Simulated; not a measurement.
Geometry relaxation of SnB₃₁N₃₂ (part 1 of 3)

The run: geometry relaxation of SnB₃₁N₃₂ (defect cell, 64 atoms in the cell). Method and program: DFT PBE, scalar-relativistic, plane waves, PAW, spin-polarised.

The structure derives from a Materials Project entry.

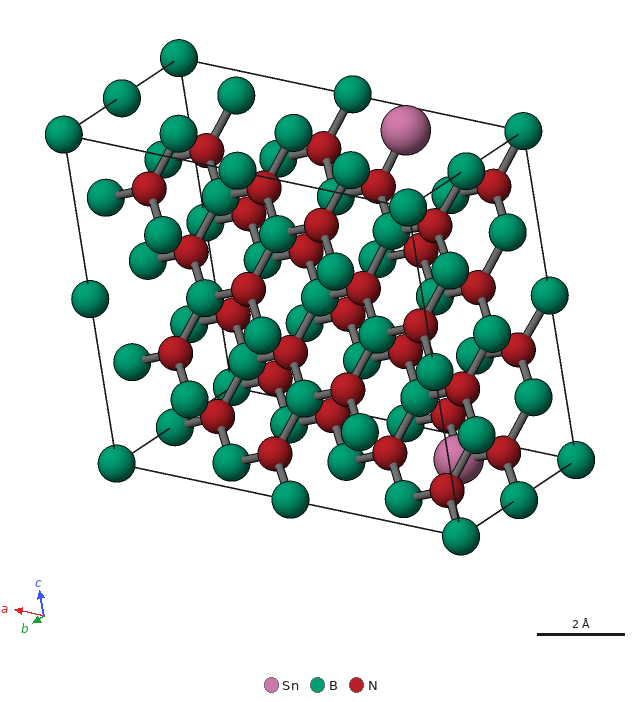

The starting structure (ball-and-stick view of the cell of the calculation, seen at an oblique angle). An atom can appear more than once, as a periodic image. Near neighbours in the periodic cell (some may lie outside the picture): Sn has 3 N at 1.44 to 1.47 Å; B has 3 N at 1.38 to 1.52 Å; N has 3 B at 1.38 to 1.51 Å; N has 2 B at 1.39 to 1.52 Å and 1 Sn at 1.44 to 1.47 Å.

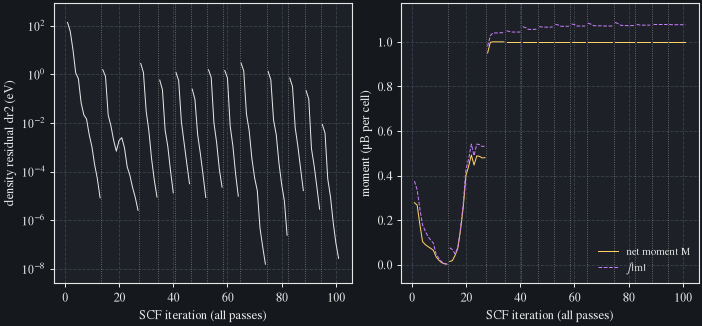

Convergence of the self-consistent field: density residual dr2 and magnetic moment against the SCF iteration. The dotted lines part the SCF passes of the relaxation: geometry steps, rejected trials and re-solves on a re-selected basis. The 13 passes take 6 to 14 iterations each, 101 in all. The net moment goes from 0.3 to 1.0 μB per cell.

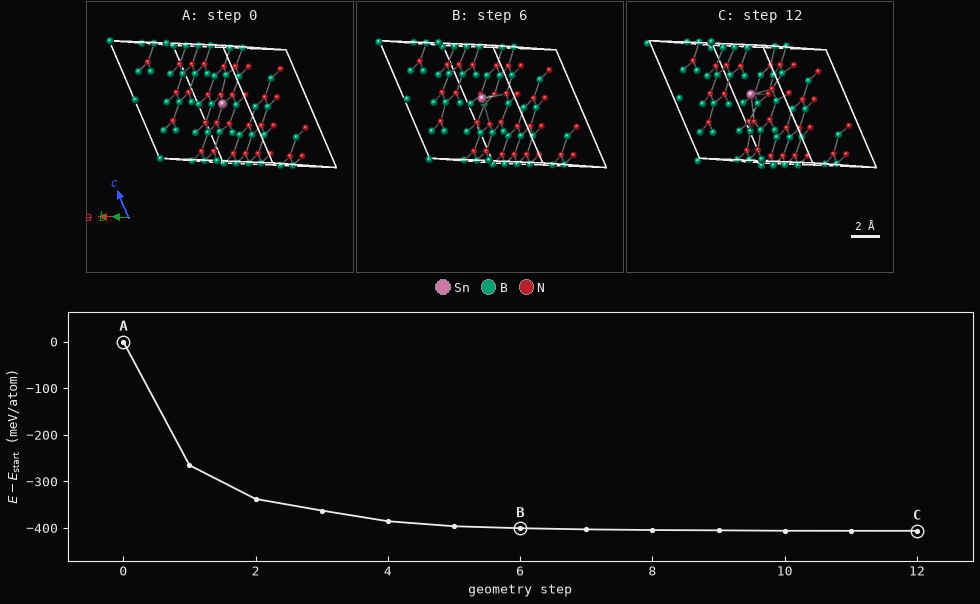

Frames of the relaxation (ball-and-stick view of the cell of the calculation (origin shifted), seen at an oblique angle) above the curves, on which the letters mark them (the first geometry is step 0 here and step 1 in the log).

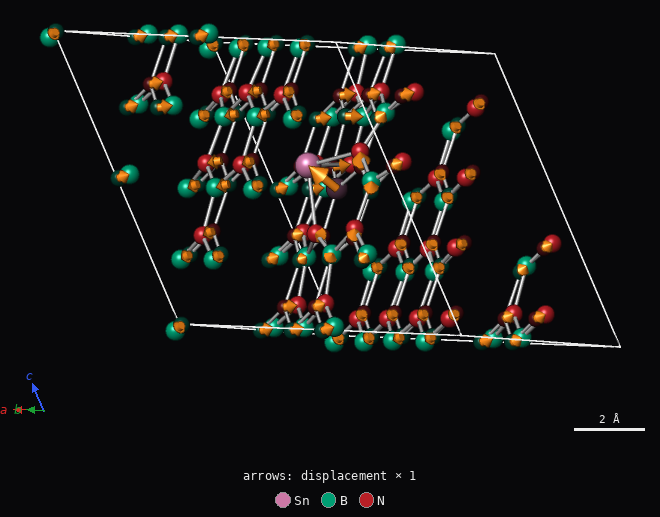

Start (faint) and end (solid) with the displacements as orange arrows, at true length (ball-and-stick view of the cell of the calculation (origin shifted), seen at an oblique angle). The atom that moves furthest is Sn1 (1.14 Å). Largest moves by element: Sn 1.14 Å, N 0.68 Å, B 0.55 Å. The cell stays as it was. Among the contacts that change: Sn1–N45 1.444 → 2.038 Å, Sn1–N50 1.443 → 1.994 Å, Sn1–N62 1.467 → 1.997 Å, B32–N45 1.517 → 1.427 Å. Among the angles that change: N45–Sn1–N62 122.3° → 91.2°, N45–Sn1–N50 120.6° → 91.0°, N50–Sn1–N62 116.5° → 93.0°. Over 12 geometry steps the energy falls by 406 meV per atom. The largest force component goes from 43 to 0.018 eV/Å. (Atoms are counted from 1 in the order of the input.)

These pictures come from the run below.

## Input
```yaml
crystal:
  lattice:
    - [0.0, 6.990632, 4.332182]
    - [5.006528, 6.990631, -4.332182]
    - [-5.006528, 6.990632, -4.332183]
  atoms:
    - { symbol: Sn, position: [0.2573566461, 0.2491358979, 1.0032767767], spin: 0.5 }
    - { symbol: B, position: [0.500024, 0.499988, 0.999988] }
    - { symbol: B, position: [0.750024, 0.749988, 0.999988] }
    - { symbol: B, position: [2.4e-05, 0.999988, 0.999988] }
    - { symbol: B, position: [0.4981429704, 0.2536809182, 0.7499363502] }
    - { symbol: B, position: [0.750024, 0.499988, 0.749988] }
    - { symbol: B, position: [2.4e-05, 0.749988, 0.749988] }
    - { symbol: B, position: [0.250024, 0.999988, 0.749988] }
    - { symbol: B, position: [0.750024, 0.249988, 0.499988] }
    - { symbol: B, position: [2.4e-05, 0.499988, 0.499988] }
    - { symbol: B, position: [0.250024, 0.749988, 0.499988] }
    - { symbol: B, position: [0.500024, 0.999988, 0.499988] }
    - { symbol: B, position: [0.001993747, 0.250258488, 0.2487140346] }
    - { symbol: B, position: [0.250024, 0.499988, 0.249988] }
    - { symbol: B, position: [0.500024, 0.749988, 0.249988] }
    - { symbol: B, position: [0.750024, 0.999988, 0.249988] }
    - { symbol: B, position: [0.750024, 0.249988, 0.999988] }
    - { symbol: B, position: [-0.0013580373, 0.5018100813, 0.9949412082] }
    - { symbol: B, position: [0.250024, 0.749988, 0.999988] }
    - { symbol: B, position: [0.4951843157, 0.9996694687, 1.0020788499] }
    - { symbol: B, position: [2.4e-05, 0.249988, 0.749988] }
    - { symbol: B, position: [0.2536909008, 0.4970733636, 0.7560587711] }
    - { symbol: B, position: [0.500024, 0.749988, 0.749988] }
    - { symbol: B, position: [0.750024, 0.999988, 0.749988] }
    - { symbol: B, position: [0.250024, 0.249988, 0.499988] }
    - { symbol: B, position: [0.500024, 0.499988, 0.499988] }
    - { symbol: B, position: [0.750024, 0.749988, 0.499988] }
    - { symbol: B, position: [2.4e-05, 0.999988, 0.499988] }
    - { symbol: B, position: [0.500024, 0.249988, 0.249988] }
    - { symbol: B, position: [0.750024, 0.499988, 0.249988] }
    - { symbol: B, position: [2.4e-05, 0.749988, 0.249988] }
    - { symbol: B, position: [0.2553252609, 0.9959109398, 0.2598214487] }
    - { symbol: "N", position: [0.5786267259, 0.0776384479, 0.8363882985] }
    - { symbol: "N", position: [0.833326, 0.333337, 0.833337] }
    - { symbol: "N", position: [0.0893753591, 0.5798727688, 0.8274052758] }
    - { symbol: "N", position: [0.333326, 0.833337, 0.833337] }
    - { symbol: "N", position: [0.833326, 0.083337, 0.583337] }
    - { symbol: "N", position: [0.083326, 0.333337, 0.583337] }
    - { symbol: "N", position: [0.333326, 0.583337, 0.583337] }
    - { symbol: "N", position: [0.583326, 0.833337, 0.583337] }
    - { symbol: "N", position: [0.0884102461, 0.0840122586, 0.3350558027] }
    - { symbol: "N", position: [0.333326, 0.333337, 0.333337] }
    - { symbol: "N", position: [0.583326, 0.583337, 0.333337] }
    - { symbol: "N", position: [0.833326, 0.833337, 0.333337] }
    - { symbol: "N", position: [0.3327406052, 0.0788066944, 0.080871237], spin: 0.5 }
    - { symbol: "N", position: [0.583326, 0.333337, 0.083337] }
    - { symbol: "N", position: [0.833326, 0.583337, 0.083337] }
    - { symbol: "N", position: [0.083326, 0.833337, 0.083337] }
    - { symbol: "N", position: [0.083326, 0.083337, 0.833337] }
    - { symbol: "N", position: [0.3345368523, 0.3340760903, 0.8354613016], spin: 0.5 }
    - { symbol: "N", position: [0.583326, 0.583337, 0.833337] }
    - { symbol: "N", position: [0.833326, 0.833337, 0.833337] }
    - { symbol: "N", position: [0.333326, 0.083337, 0.583337] }
    - { symbol: "N", position: [0.583326, 0.333337, 0.583337] }
    - { symbol: "N", position: [0.833326, 0.583337, 0.583337] }
    - { symbol: "N", position: [0.083326, 0.833337, 0.583337] }
    - { symbol: "N", position: [0.583326, 0.083337, 0.333337] }
    - { symbol: "N", position: [0.833326, 0.333337, 0.333337] }
    - { symbol: "N", position: [0.083326, 0.583337, 0.333337] }
    - { symbol: "N", position: [0.333326, 0.833337, 0.333337] }
    - { symbol: "N", position: [0.833326, 0.083337, 0.083337] }
    - { symbol: "N", position: [0.0853834127, 0.3378091608, 0.0809713492], spin: 0.5 }
    - { symbol: "N", position: [0.333326, 0.583337, 0.083337] }
    - { symbol: "N", position: [0.583326, 0.833337, 0.083337] }
magnetization:
  spin_polarized: true
basis:
  ecutwfc: 420
  fft_grid_basis: typed
kpoints:
  mp_grid: { grid: [2, 2, 2] }
hamiltonian:
  xc: pbe
  pseudopotentials: { kind: paw }
scf:
  occupations: { method: gaussian, width: 0.05 }
output:
  forces: true
  stress: false
  eigenvalues: false
  bader: false
  write_density: false
  volumetric_format: npy
  populations: true
relax:
  adjacent_minimum: "off"
  max_steps: 30
  f_tol: 0.05
```

Launched with:
```bash
dft run input.yaml --threads 4 --pin off --max-ram 10240MiB --backend cpu --events-out ev --progress --plain --runs-dir out
```

## Log
```
settings of this run that can trade accuracy for cost: output.eigenvalues: false. Do not mix this run's numbers with those of runs without the same settings; the input reference describes each key
Engine: dft, aarch64-unknown-linux-gnu
Pseudopotentials: kind: paw
Pseudopotential: Sn, paw, valence charge 14, recommended cutoff 420 eV (normal), Sn.paw
Pseudopotential: B, paw, valence charge 3, recommended cutoff 420 eV (normal), B.paw
Pseudopotential: N, paw, valence charge 5, recommended cutoff 420 eV (normal), N.paw
Functional definition: PBE
  parameter kappa = 0.804
  parameter beta = 0.06672455060314922
  exchange = pbe_x(kappa = kappa, mu = beta*pi^2/3)
  correlation = pbe_c(beta = beta)
Crystal: 64 atoms, lattice volume = 606.485 Å³
Basis set: ecut = 420 eV, 11845 PW (Γ), exchange–correlation on 120×144×144 points (8 copies of the dense FFT grid, shifted against one another)
Bands: 199, of which v1, the nominal top of the filled ones, is band 134 counted from 1 (133 counted from 0)
Symmetry: 1 space group operations
Space group: P1 (ITA 1), of the structure as read, at distance tolerance 8.5e-5 Å
Magnetic group: BNS 1.1 (UNI 1), of the structure as read, at distance tolerance 8.5e-5 Å
k-points: 8
Non-local potential: Sn, projectors of the file, l = 0: 2, l = 1: 2, l = 2: 2, l = 3: 2
Non-local potential: B, projectors of the file, l = 0: 2, l = 1: 2, l = 2: 1
Non-local potential: N, projectors of the file, l = 0: 2, l = 1: 2, l = 2: 1
PAW form: soft (Blöchl's): semilocal exchange-correlation on the pseudo side does not see the compensation charge
PAW one-centre angular grid: Sn, 590 points (default); XC on 64 Gauss nodes
PAW one-centre angular grid: B, 110 points (default); XC on 64 Gauss nodes
PAW one-centre angular grid: N, 110 points (default); XC on 64 Gauss nodes
Starting moments: Σ|m| = 2 μB on 4 of 64 sites
Initial wavefunctions: pseudopotential atomic-orbital guess
Functional: x = pbe(κ = 0.804, μ = 0.2195149727645171), c = pbe(β = 0.06672455060314922)
```

Run time: the run behind this (64 atoms in its input) took 16 min on 4 threads of Arm Neoverse N1, with a peak memory of 3.5 GiB. The host was shared, and the program was a development build.
